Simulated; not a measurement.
# A convergence test on CaTiO3 (Perovskite): k mesh of the density

Wanted: the cheapest k mesh of the density that holds the LDA gap of CaTiO3 (Perovskite).

Program: an electronic-structure code. Level of theory: DFT, LDA, plane waves, PAW. Results are calculated unless marked as measured.

### Step 1. Starting point

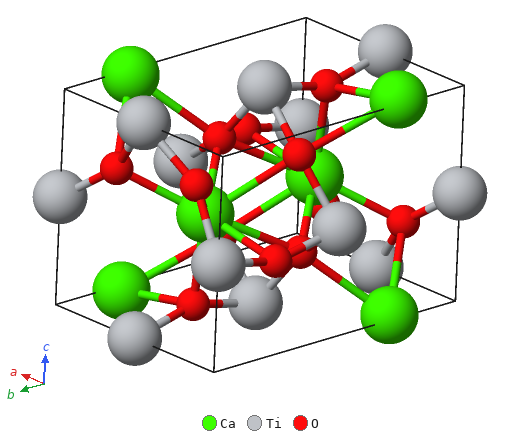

The cell as given, from a free direction (calcium green, titanium light grey, oxygen red). Some periodic images of atoms are drawn too.

The cell and positions come from the Crystallography Open Database and are kept as given unless a step says otherwise. The default PAW set here is soft_2. Its files were made with PBE.

### Step 2. k mesh of the density: 2×2×2

The input, input.yaml:

```yaml
crystal:
  lattice:
    - [5.44, 0.0, 0.0]
    - [0.0, 7.639, 0.0]
    - [0.0, 0.0, 5.38]
  atoms:
    - { symbol: Ca, position: [0.0356, 0.25, 0.00648] }
    - { symbol: Ca, position: [0.9644, 0.75, 0.99352] }
    - { symbol: Ca, position: [0.4644, 0.75, 0.50648] }
    - { symbol: Ca, position: [0.5356, 0.25, 0.49352] }
    - { symbol: Ti, position: [0.5, 0.0, 0.0] }
    - { symbol: Ti, position: [0.5, 0.5, 0.0] }
    - { symbol: Ti, position: [0.0, 0.0, 0.5] }
    - { symbol: Ti, position: [0.0, 0.5, 0.5] }
    - { symbol: O, position: [0.9839, 0.25, 0.5711] }
    - { symbol: O, position: [0.0161, 0.75, 0.4289] }
    - { symbol: O, position: [0.5161, 0.75, 0.0711] }
    - { symbol: O, position: [0.4839, 0.25, 0.9289] }
    - { symbol: O, position: [0.2888, 0.0373, 0.2897] }
    - { symbol: O, position: [0.7112, 0.5373, 0.7103] }
    - { symbol: O, position: [0.2112, 0.9627, 0.7897] }
    - { symbol: O, position: [0.7888, 0.4627, 0.2103] }
    - { symbol: O, position: [0.7112, 0.9627, 0.7103] }
    - { symbol: O, position: [0.2888, 0.4627, 0.2897] }
    - { symbol: O, position: [0.7888, 0.0373, 0.2103] }
    - { symbol: O, position: [0.2112, 0.5373, 0.7897] }
kpoints:
  mp_grid: { grid: [2, 2, 2] }
  band_path:
    path:
      - [0.0, 0.0, 0.0]
      - [0.5, 0.0, 0.0]
      - [0.5, 0.5, 0.0]
      - [0.0, 0.5, 0.0]
      - [0.0, 0.0, 0.5]
      - [0.5, 0.0, 0.5]
      - [0.5, 0.5, 0.5]
      - [0.0, 0.5, 0.5]
    npoints: 1
hamiltonian:
  xc: lda
scf:
  occupations: { method: fixed }
  n_extra_bands: 10
output:
  eigenvalues: true
```

Run with:

```bash
> dft run input.yaml --threads 24 --pin off --max-ram 82944MiB --backend cuda --events-out ev --progress --plain --runs-dir out --devices 1 --max-vram 78GiB
```

Numbers of over 12 decimals in the logs are rounded to 6 here.

Log:

```text
scf.n_extra_bands = 10 over 80 filled bands (N_el = 160.0): the run solves 90 bands
GPUs: using 1 of 1 available (devices: 1).
Engine: dft, aarch64-unknown-linux-gnu
Pseudopotentials: kind: paw
Pseudopotential: Ca, paw, valence charge 10, recommended cutoff 420 eV (normal), Ca.paw
Pseudopotential: Ti, paw, valence charge 12, recommended cutoff 420 eV (normal), Ti.paw
Pseudopotential: O, paw, valence charge 6, recommended cutoff 420 eV (normal), O.paw
Functional definition: SPW92
  exchange = slater_x
  correlation = pw_c
device memory: the entry about to start is reckoned to put 14.1 GiB on a device that reports 145.0 GiB free (of which the cap on the GPU budget leaves the run 78.0 GiB)
GPU FFT provider: cuFFT
GPU libraries: cuBLAS 13.8.1, cuFFT 12.4.0, cuSOLVER 12.3.2
GPU matrix products: emulated (plane waves: as basis.precision tells), large ones in fixed point in workspaces of 1.00 GiB
Crystal: 20 atoms, lattice volume = 223.572 Å³
Basis set: ecut = 420 eV, 4351 PW (Γ)
Bands: 90, of which v1, the nominal top of the filled ones, is band 80 counted from 1 (79 counted from 0)
Symmetry: 8 space group operations
Space group: Pnma (ITA 62), of the structure as read, at distance tolerance 6.1e-5 Å
k-points: 8
Non-local potential: Ca, projectors of the file, l = 0: 3, l = 1: 2, l = 2: 2
Non-local potential: Ti, projectors of the file, l = 0: 3, l = 1: 2, l = 2: 3, l = 3: 1
Non-local potential: O, projectors of the file, l = 0: 2, l = 1: 2, l = 2: 1
PAW form: soft (Blöchl's): semilocal exchange-correlation on the pseudo side does not see the compensation charge
PAW frozen core: Ca, regenerated for the run's functional, and the local potential with it (the file was generated under x = pbe(κ = 0.804, μ = 0.219515), c = pbe(β = 0.066725))
PAW frozen core: Ti, regenerated for the run's functional, and the local potential with it (the file was generated under x = pbe(κ = 0.804, μ = 0.219515), c = pbe(β = 0.066725))
PAW frozen core: O, regenerated for the run's functional, and the local potential with it (the file was generated under x = pbe(κ = 0.804, μ = 0.219515), c = pbe(β = 0.066725))
PAW one-centre angular grid: Ca, 110 points (default); XC on 64 Gauss nodes
PAW one-centre angular grid: Ti, 590 points (default); XC on 64 Gauss nodes
PAW one-centre angular grid: O, 110 points (default); XC on 64 Gauss nodes
Initial density: superposition of atomic densities (neutral atoms: chi_scale 0, normalization atom), corrected by the library's trained network
Initial wavefunctions: pseudopotential atomic-orbital guess
GPU buffer pool allocated for 77760 grid points (all kernels)
GPU transforms: local potential and band sums: pruned to the plane-wave sphere, on 40×54×36
Functional: x = slater, c = lda
SCF iter   1: F=—  HF=-23590.519843 eV  |F-HF|=—  |Δ(HF+E_count)|=         —  Δρ=1.84e-2  dr2=6.95e-1  ethr=1.77e-3  ⟨swp⟩=4.2  Hψ=2602  notcnv=0  defer=37
preconditioner: auto → Resta (q_TF=auto, 2.580 Å⁻¹)  ε∞=6.5  [insulator: Δε(μ)=2.080 eV  Ē_g=11.623 eV  n_scr=58 (ndim 8)  ℏωp=27.2 eV  f_vac=0.000  ε∞_Penn≈6.5]
SCF iter   2: F=—  HF=-23590.385468 eV  |F-HF|=—  |Δ(HF+E_count)|=   1.34e-1  Δρ=8.49e-3  dr2=1.23e-1  ethr=4.35e-4  ⟨swp⟩=2.0  Hψ=1219  notcnv=0  defer=41
SCF iter   3: F=—  HF=-23590.361601 eV  |F-HF|=—  |Δ(HF+E_count)|=   2.39e-2  Δρ=3.02e-3  dr2=1.54e-2  ethr=7.71e-5  ⟨swp⟩=2.4  Hψ=1019  notcnv=0  defer=45
SCF iter   4: F=—  HF=-23590.357844 eV  |F-HF|=—  |Δ(HF+E_count)|=   3.76e-3  Δρ=8.67e-4  dr2=1.24e-3  ethr=9.65e-6  ⟨swp⟩=2.0  Hψ=991  notcnv=0  defer=60
SCF iter   5: F=—  HF=-23590.357811 eV  |F-HF|=—  |Δ(HF+E_count)|=   3.29e-5  Δρ=1.27e-4  dr2=3.15e-5  ethr=7.77e-7  ⟨swp⟩=2.2  Hψ=1013  notcnv=0  defer=28
SCF iter   6: F=—  HF=-23590.357569 eV  |F-HF|=—  |Δ(HF+E_count)|=   2.42e-4  Δρ=2.48e-5  dr2=1.40e-6  ethr=1.97e-8  ⟨swp⟩=2.6  Hψ=1213  notcnv=0  defer=28
SCF iter   7: F=—  HF=-23590.357569 eV  |F-HF|=—  |Δ(HF+E_count)|=   2.10e-7  Δρ=2.15e-5  dr2=8.72e-7  ethr=8.74e-10  ⟨swp⟩=2.0  Hψ=1070  notcnv=0  defer=28
SCF iter   8: F=-23590.357569 eV  HF=-23590.357569 eV  |F-HF|=1.46e-8  |Δ(HF+E_count)|=   1.77e-7  Δρ=4.54e-6  dr2=3.74e-8  ethr=6.25e-11  ⟨swp⟩=6.8  Hψ=2830  notcnv=0
SCF 1 converged in 8 iterations: F = -23590.357569 eV  dr2 = 3.74e-8
[...]
device memory: the entry about to start is reckoned to put 10.2 GiB on a device that reports 144.9 GiB free (of which the cap on the GPU budget leaves the run 78.0 GiB)
NSCF: frozen V_eff on 8 k-points
SCF converged after 8 iterations
Free energy (F): -23590.357569 eV
Harris-Foulkes:  -23590.357569 eV  (|F-HF|=1.46e-8)
Internal energy: -23590.357569 eV  (E = F + TS)
E sigma→0 (E₀):  -23590.357569 eV
Fermi energy:    8.684898 eV
--- Per-component energies (eV) ---
  E_band       = -1101.454635
  E_kinetic    = 4299.794390
  E_local      = -9485.008116  (includes V_loc(G=0)·N_el)
  E_nonlocal   = 889.018012
  E_hartree    = 3435.382143
  E_xc         = -1810.914033
  E_vxc        = -2302.942656  (∫ρ·V_xc dr)
  E_paw        = -9014.464755  (= ΣΔE_a)
  E_vpaw       = -1373.113760  (= ΣTr[D̂ρ^β])
  E_aug_tail   = 0.030576  (compensation charges beyond the density's cutoff)
  E_ewald      = -11907.795309
  E_core_change = 3.599522  (= ΣΔE_core)
  E_smearing   = -0.000000  (= −TS)
  E_closure    = -0.000000  (closes the sum)
  Σ components = -23590.357569   (vs F -23590.357569, Δ=0.00e0)
--- Band table (eV; the first three rows and the last of 8) ---
  k-point 0: bands = [... 76 lower, 8.5990, 8.6313, 8.6500, 8.6849, 10.9796, 10.9870, 11.0647, 11.2033, ... 6 higher]
  k-point 1: bands = [... 76 lower, 8.2566, 8.2566, 8.4154, 8.4154, 11.9412, 11.9412, 11.9795, 11.9795, ... 6 higher]
  k-point 2: bands = [... 76 lower, 8.4946, 8.4946, 8.5864, 8.5864, 11.1036, 11.1036, 11.8777, 11.8777, ... 6 higher]
  k-point 7: bands = [... 76 lower, 8.3442, 8.3442, 8.3442, 8.3442, 11.9729, 11.9729, 11.9729, 11.9729, ... 6 higher]
```

It took 1.3 s on 1 × NVIDIA GB200 (shared by 2 runs) with 24 threads of Arm Neoverse V2, shared host; peak memory 1.1 GiB.

The column dr2 measures how far the density is from self-consistency, as an energy; F and HF (Harris–Foulkes) agree once it is small.

This step gave:

```
gap                  : 2.295 eV
valence top at       : Γ
conduction bottom at : Γ
least direct gap     : 2.295 eV
```

The gap is direct, at Γ.

### Step 3. k mesh of the density: 4×4×4 (the default)

input.yaml: that of step 2 with these lines changed.

```diff
@@ -27,14 +27,10 @@
 kpoints:
-  mp_grid: { grid: [2, 2, 2] }
+  mp_grid: { grid: [4, 4, 4] }
   band_path:
     path:
-      - [0.0, 0.0, 0.0]
-      - [0.5, 0.0, 0.0]
-      - [0.5, 0.5, 0.0]
-      - [0.0, 0.5, 0.0]
-      - [0.0, 0.0, 0.5]
-      - [0.5, 0.0, 0.5]
-      - [0.5, 0.5, 0.5]
-      - [0.0, 0.5, 0.5]
-    npoints: 1
+      - [[0.0, 0.0, 0.0], [0.5, 0.0, 0.0], [0.5, 0.5, 0.0], [0.0, 0.5, 0.0], [0.0, 0.0, 0.0], [0.0, 0.0, 0.5], [0.5, 0.0, 0.5], [0.5, 0.5, 0.5], [0.0, 0.5, 0.5], [0.0, 0.0, 0.5]]
+      - [[0.5, 0.0, 0.0], [0.5, 0.0, 0.5]]
+      - [[0.0, 0.5, 0.0], [0.0, 0.5, 0.5]]
+      - [[0.5, 0.5, 0.0], [0.5, 0.5, 0.5]]
+    npoints: 10
 hamiltonian:
@@ -42,3 +38,3 @@
 scf:
-  occupations: { method: fixed }
+  occupations: { method: fermi_dirac, width: 0.02 }
   n_extra_bands: 10
```

Log:

```text
[...]
GPUs: using 1 of 1 available (devices: 1).
[...]
GPU FFT provider: cuFFT
GPU libraries: cuBLAS 13.8.1, cuFFT 12.4.0, cuSOLVER 12.3.2
[...]
Crystal: 20 atoms, lattice volume = 223.572 Å³
Basis set: ecut = 420 eV, 4351 PW (Γ)
Bands: 90, of which v1, the nominal top of the filled ones, is band 80 counted from 1 (79 counted from 0)
[... 1 set-up line as in the run before ...]
[...]
--- Band table (eV; the first three rows and the last of 27) ---
  k-point 0: bands = [... 76 lower, 8.5840, 8.6154, 8.6402, 8.6686, 11.0059, 11.0129, 11.0941, 11.2327, ... 6 higher]
  k-point 1: bands = [... 76 lower, 8.4747, 8.5102, 8.5127, 8.5842, 11.3227, 11.3657, 11.5284, 11.6444, ... 6 higher]
  k-point 2: bands = [... 76 lower, 8.2440, 8.2440, 8.3980, 8.3980, 11.9635, 11.9635, 11.9994, 11.9994, ... 6 higher]
  k-point 26: bands = [... 76 lower, 8.3351, 8.3351, 8.3351, 8.3351, 11.9967, 11.9967, 11.9967, 11.9967, ... 6 higher]
[key lines of the parts left out:]
SCF converged after 7 iterations
Free energy (F): -23590.548434 eV
Fermi energy:    9.842584 eV
```

Wall time 3.4 s (1 × NVIDIA GB200 (shared by 2 runs) with 24 threads); peak memory 1.1 GiB.

This step gave:

- gap: 2.337 eV
- valence top at: Γ
- conduction bottom at: Γ
- least direct gap: 2.337 eV

The gap is 2.337 eV, +0.043 eV from the run before at this level.

### Step 4. k mesh of the density: 6×4×6

input.yaml, the sections that differ from step 3:

```yaml
kpoints:
  mp_grid: { grid: [6, 4, 6] }
  band_path:
    path:
      - [0.0, 0.0, 0.0]
      - [0.5, 0.0, 0.0]
      - [0.5, 0.5, 0.0]
      - [0.0, 0.5, 0.0]
      - [0.0, 0.0, 0.5]
      - [0.5, 0.0, 0.5]
      - [0.5, 0.5, 0.5]
      - [0.0, 0.5, 0.5]
    npoints: 1
scf:
  occupations: { method: fixed }
  n_extra_bands: 10
# crystal, hamiltonian, output: as in step 3
```

Log:

```text
[...]
GPUs: using 1 of 1 available (devices: 1).
[...]
GPU FFT provider: cuFFT
GPU libraries: cuBLAS 13.8.1, cuFFT 12.4.0, cuSOLVER 12.3.2
[...]
Crystal: 20 atoms, lattice volume = 223.572 Å³
Basis set: ecut = 420 eV, 4351 PW (Γ)
Bands: 90, of which v1, the nominal top of the filled ones, is band 80 counted from 1 (79 counted from 0)
[... 1 set-up line as in the run before ...]
[...]
--- Band table (eV; the first three rows and the last of 48) ---
  k-point 0: bands = [... 76 lower, 8.5838, 8.6151, 8.6401, 8.6684, 11.0063, 11.0133, 11.0946, 11.2332, ... 6 higher]
  k-point 1: bands = [... 76 lower, 8.5047, 8.5381, 8.5577, 8.6403, 11.1562, 11.1886, 11.3097, 11.4313, ... 6 higher]
  k-point 2: bands = [... 76 lower, 8.3984, 8.4682, 8.4883, 8.4985, 11.5269, 11.5720, 11.7786, 11.8897, ... 6 higher]
  k-point 47: bands = [... 76 lower, 8.3351, 8.3351, 8.3351, 8.3351, 11.9971, 11.9971, 11.9971, 11.9971, ... 6 higher]
[key lines of the parts left out:]
SCF converged after 9 iterations
Free energy (F): -23590.549628 eV
Fermi energy:    8.668350 eV
```

Run time: 2.2 s. Hardware: 1 × NVIDIA GB200 (shared by 2 runs) with 24 threads; peak memory 1.1 GiB; 4.9 s of CPU time.

This step gave:

```
gap                  : 2.338 eV
valence top at       : Γ
conduction bottom at : Γ
least direct gap     : 2.338 eV
```

The gap is 2.338 eV, +0.001 eV from the run before at this level.

### Step 5. The series

Differences are against the last row; a negative gap means that bands overlap, and a run with a band path holds that path's time. Times are wall times on 1 × NVIDIA GB200 (shared by 2 runs) with 24 threads of Arm Neoverse V2, shared host, good to a factor of about two.

| k mesh of the density | gap (eV) | direct gap (eV) | gap error (eV) | energy error (meV/atom) | irreducible k | time |
| --- | --- | --- | --- | --- | --- | --- |
| 2×2×2 | 2.295 | 2.295 | −0.043 | +9.6 | 8 | 1.3 s |
| 4×4×4 | 2.337 | 2.337 | −0.001 | +0.1 | 27 | 3.4 s |
| 6×4×6 | 2.338 | 2.338 | +0.000 | +0.0 | 48 | 2.2 s |

### Step 6. Summary of results

| Item | Value |
| --- | --- |
| 2×2×2 | 2.295 eV |
| 4×4×4 | 2.337 eV |
| 6×4×6 | 2.338 eV |

What this shows: The gap holds to 0.02 eV from 4×4×4 on. At 2×2×2 the gap is off by −0.043 eV and the energy by +10 meV/atom. The gap is read over the mesh and added points near the edges, so meshes differ mainly through the density and, for a hybrid, the exchange operator.

[Paths, hosts, dates, memory and timing lines, banners, echoed tables and standing remarks are left out of the program output.]

[Logs are printed without paths, hosts, clocks, repeated set-up lines and the standing remarks that a program may print on its own settings, such as how far it seeks lower states.]

[Runs of the session that timed out or met a known fault of the program may be left out.]

[Cells called generated may have been cut or substituted from an entry of the Crystallography Open Database or the Materials Project.]

[Hosts, paths, dates, database ids (printed as entryN), source tags and the programs' standing remarks are cut or masked in the printed files.]
